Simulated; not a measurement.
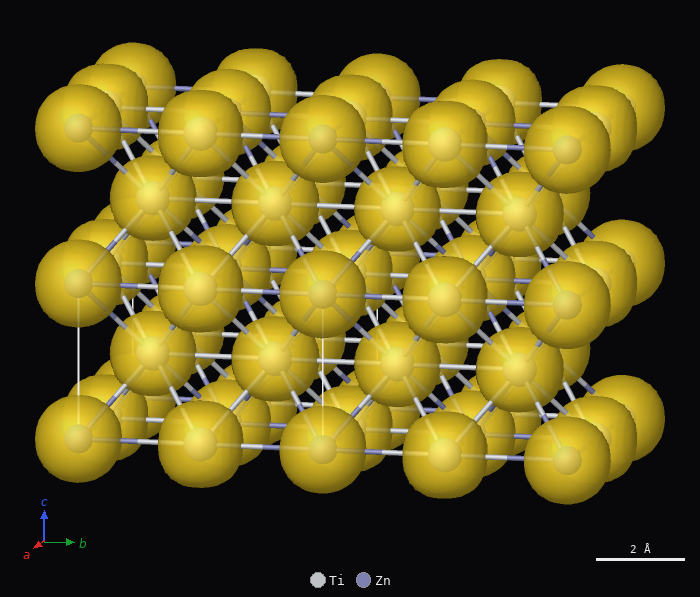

*Ti3Zn. Isosurface of the valence charge density (pseudo) at 0.4 e/Å³ (yellow), seen slightly off an axis. Sticks mark near contacts.*

Space group Cmmm; a structure from a database of computed crystals, not necessarily the ambient phase; changed on purpose from its base cell (engineering shear strain xy -0.0800, normal strain along z -0.0750); computed pressure about 13 GPa in this cell; computed without spin polarisation.

Method: DFT LDA, scalar-relativistic, plane waves, PAW.

```
Ti Zn
1.0
     3.75335    3.75335    0.00000
    -4.06613    4.06613    0.00000
     0.00000    0.00000    3.61651
Ti Zn
6 2
Direct
  0.25000 0.25000 0.50000
  0.75000 0.75000 0.50000
  0.25000 0.75000 0.50000
  0.75000 0.25000 0.50000
  0.00000 0.50000 0.00000
  0.50000 0.00000 0.00000
  0.00000 0.00000 0.00000
  0.50000 0.50000 0.00000
```

### Which contacts does the surface bridge?

At this value the density breaks into separate islands; it holds about 80 % of the electrons treated as valence (semicore included). It bridges none of the near contacts. It is pinched off along the shortest Ti–Ti (2.65 Å), Ti–Zn (2.65 Å), Ti–Ti (2.88 Å) and Ti–Zn (2.88 Å) contacts. On the grid the lowest density along these lines, outside the cores, is 0.26 e/Å³ (Ti–Ti, 2.65 Å), 0.27 e/Å³ (Ti–Zn, 2.65 Å), 0.21 e/Å³ (Ti–Ti, 2.88 Å) and 0.21 e/Å³ (Ti–Zn, 2.88 Å).

### Does the calculation make it a metal, or give it a gap?

It is metallic or semimetallic at this level of theory: no gap opens.

Time and hardware: the LDA single point behind this (4 atoms in its input) took 9 s (wall time) on 2 threads of Intel Xeon Platinum 8488C (Sapphire Rapids), with a peak memory of 0.62 GiB. Command: `dft run input.yaml --threads 2 --pin off --max-ram 4096MiB --backend cpu --events-out ev --progress --plain --runs-dir out`. The host was shared, so the time is rough. The program was a development build.
